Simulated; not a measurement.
# SiO2: what the settings do to the optical spectrum, part 2 of 2

How far do the settings move the optical read-outs of SiO2?

DFT, LDA, plane-wave PAW, default files, scalar-relativistic, independent-particle optical response without local fields.

So far. Step 6 (Scissors of 1.6 eV): ε∞ goes from 2.63 to 2.46, the least direct gap goes from 6.07 to 7.67 eV, the onset goes from 7.15 to 8.71 eV and the main peak goes from 10.0 to 11.6 eV, at about the same cost.

### 7. Scissors of 2 eV

Contents of input.yaml:

```yaml
crystal:
  lattice:
    - [4.2573816869, -2.4585013378, 0.0]
    - [4.2573816869, 2.4585013378, 0.0]
    - [0.0, 0.0, 5.407]
  atoms:
    - { symbol: Si, position: [0.0, 0.5299, 0.8333] }
    - { symbol: Si, position: [0.52995, 0.47005, 0.5] }
    - { symbol: Si, position: [0.4701, 0.0, 0.1667] }
    - { symbol: O, position: [0.7321, 0.854, 0.9507] }
    - { symbol: O, position: [0.4139, 0.7329, 0.2853] }
    - { symbol: O, position: [0.146, 0.2679, 0.0493] }
    - { symbol: O, position: [0.5863, 0.1464, 0.3807] }
    - { symbol: O, position: [0.8536, 0.4137, 0.6193] }
    - { symbol: O, position: [0.2671, 0.5861, 0.7147] }
kpoints:
  mp_grid: { grid: [6, 6, 5] }
scf:
  occupations: { method: fixed }
hamiltonian:
  xc: lda
  pseudopotentials: { kind: paw }
output:
  optics:
    e_range: [0, 14]
    de: 0.05
    sigma: 0.1
    scissors: 2.0
    nscf_kmesh: { grid: [6, 6, 4] }
    bands: { spectra_wanted_up_to: 14 }
```

On the command line:

```
dft run input.yaml --threads 4 --pin off --max-ram 8192MiB --backend cpu --events-out ev --progress --plain --runs-dir out
```

Numbers of over 12 decimals in the logs are rounded to 6 here.

The log of the run:

```text
[...]
Crystal: 9 atoms, lattice volume = 113.188 Å³
Basis set: ecut = 420 eV, 2209 PW (Γ)
Bands: 33, of which v1, the nominal top of the filled ones, is band 24 counted from 1 (23 counted from 0)
[...]
k-points: 55 of 180 (time reversal used)
[...]
SCF 1 converged in 10 iterations: F = -5168.149600 eV  dr2 = 9.85e-12
[...]
SCF converged after 10 iterations
Free energy (F): -5168.149600 eV
[...]
Fermi energy:    2.195950 eV
[...]
(head of the table of spectra)
# eps_inf(xx yy zz) = 2.413172 2.414436 2.425966
# eps_inf_bands = all
# eps_inf_summed_bands(xx yy zz) = 2.268164 2.269566 2.286540
# eps_inf_completed(xx yy zz) = 2.413172 2.414436 2.425966
# k_sum = mesh_cells
# eps2_relative_error = 0.0012
# eps_inf_relative_error = 0.0052
# f_sum_n_eff(xx yy zz) = 23.544431 23.550287 23.830748 of n_electrons = 48.000000
# f_sum_n_eff_momentum_only(xx yy zz) = 26.198182 26.205264 26.516900
# n_bands = 52
# n_bands_set_by = photon_energy
# valid_up_to_ev = 22.301399
# evaluated_top_ev = 43.300000
# all_electron_strengths = true
# band_completion = completed
# lanczos_steps = 8
# wanted_up_to_ev = 14.000000
# change_inside_cells = 0.0005 (estimated)
```

Run time: 87 s. Hardware: 4 threads of Intel Xeon at 2.50GHz (Skylake/Cascade Lake), shared host; peak memory 1.4 GiB; 5.6 min of CPU time.

This step gave:

- electronic dielectric constant ε∞, mean over x, y and z (by symmetry where fewer were run): 2.418
- absorption onset, first axis (α over 10⁴ cm⁻¹, or the direct gap if that lies higher): 9.102 eV
- main peak of Im epsilon, first axis: 12.05 eV
- least direct gap on the mesh: 8.069 eV
- bands summed: 52
- spectra valid up to: 22.30 eV
- electrons in the f-sum: 23.54

The Im ε, E ∥ x has structure finer than the step of the table below, so its rows give means over 1 eV, whole bins alone (the curve runs from 0 to 14 eV). Peaks (eV: height): base run 10.1: 4.16, 12.0: 2.84; scissors of 2 eV 12.1: 4.16.

The runs together, line E ∥ x. The Im ε, E ∥ x by photon energy; means over each step:

```
photon energy (eV)  base run  scissors of 2 eV
                 5         0                 0
                 6   0.00125                 0
                 7    0.0977                 0
                 8     0.737           0.00125
                 9      1.90            0.0977
                10      3.62             0.737
                11      2.72              1.90
                12      2.64              3.62
                13      2.35              2.72
```

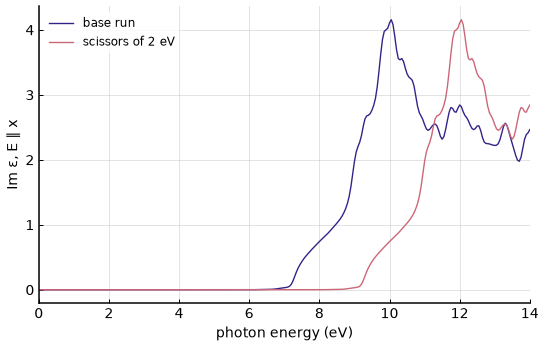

Im ε, E ∥ x against photon energy.

ε∞ goes from 2.63 to 2.42, the least direct gap goes from 6.07 to 8.07 eV, the onset goes from 7.15 to 9.10 eV and the main peak goes from 10.0 to 12.0 eV, at about the same cost.

### 8. Cost and result

Times are for 4 threads of Intel Xeon at 2.50GHz (Skylake/Cascade Lake), shared host. Results by setting:

```
no.                 run  least direct gap on the mesh (eV)  absorption onset, first axis (α over 10⁴ cm⁻¹, or the direct gap if that lies higher) (eV)  electronic dielectric constant ε∞, mean over x, y and z (by symmetry where fewer were run)  main peak of Im epsilon, first axis (eV)  time  memory (GiB)
  1            spectrum                              6.069                                                                                       7.150                                                                                       2.630                                     10.05  89 s           1.5
  2  scissors of 0.4 eV                              6.469                                                                                       7.538                                                                                       2.582                                     10.45  92 s           1.5
  3  scissors of 0.8 eV                              6.869                                                                                       7.928                                                                                       2.537                                     10.85  89 s           1.4
  4  scissors of 1.2 eV                              7.269                                                                                       8.318                                                                                       2.495                                     11.25  91 s           1.4
  5  scissors of 1.6 eV                              7.669                                                                                       8.710                                                                                       2.455                                     11.65  87 s           1.4
  6    scissors of 2 eV                              8.069                                                                                       9.102                                                                                       2.418                                     12.05  87 s           1.4
```

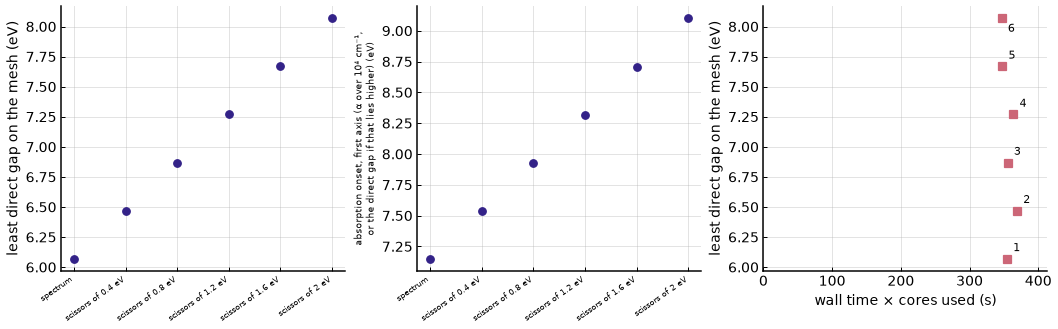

The series as plots; the last panel sets the first result against cost, with the runs numbered as in the table.

### 9. Results

```json
{"electronic dielectric constant ε∞, mean over x, y and z (by symmetry where fewer were run) (independent particles)": "2.63", "absorption onset, first axis (α over 10⁴ cm⁻¹, or the direct gap if that lies higher)": "7.15 eV", "main peak of Im epsilon, first axis": "10.0 eV"}
```

**Reading.** ε∞ moves most in “scissors of 2 eV” (-8 %), “scissors of 1.6 eV” (-7 %) and “scissors of 1.2 eV” (-5 %). The absorption coefficient passes 10⁴ cm⁻¹ only at 7.15 eV, 1.08 eV above the least direct gap: the lowest transitions are weak or forbidden for this polarisation, or few states take part. Across the runs of step 8 the least direct gap on the mesh runs from 6.07 eV (spectrum) to 8.07 eV (scissors of 2 eV). Excitons and phonon-assisted transitions are missing, and so are local fields; LDA gaps are as a rule too small, which pulls the onset down and ε∞ up. In the base run ε includes the program's bounded estimate of what the bands above those summed add.

[Logs are printed without paths, hosts, clocks, repeated set-up lines and the standing remarks that a program may print on its own settings, such as how far it seeks lower states.]

[Hosts, paths, dates, database ids (printed as entryN), source tags and the programs' standing remarks are cut or masked in the printed files.]
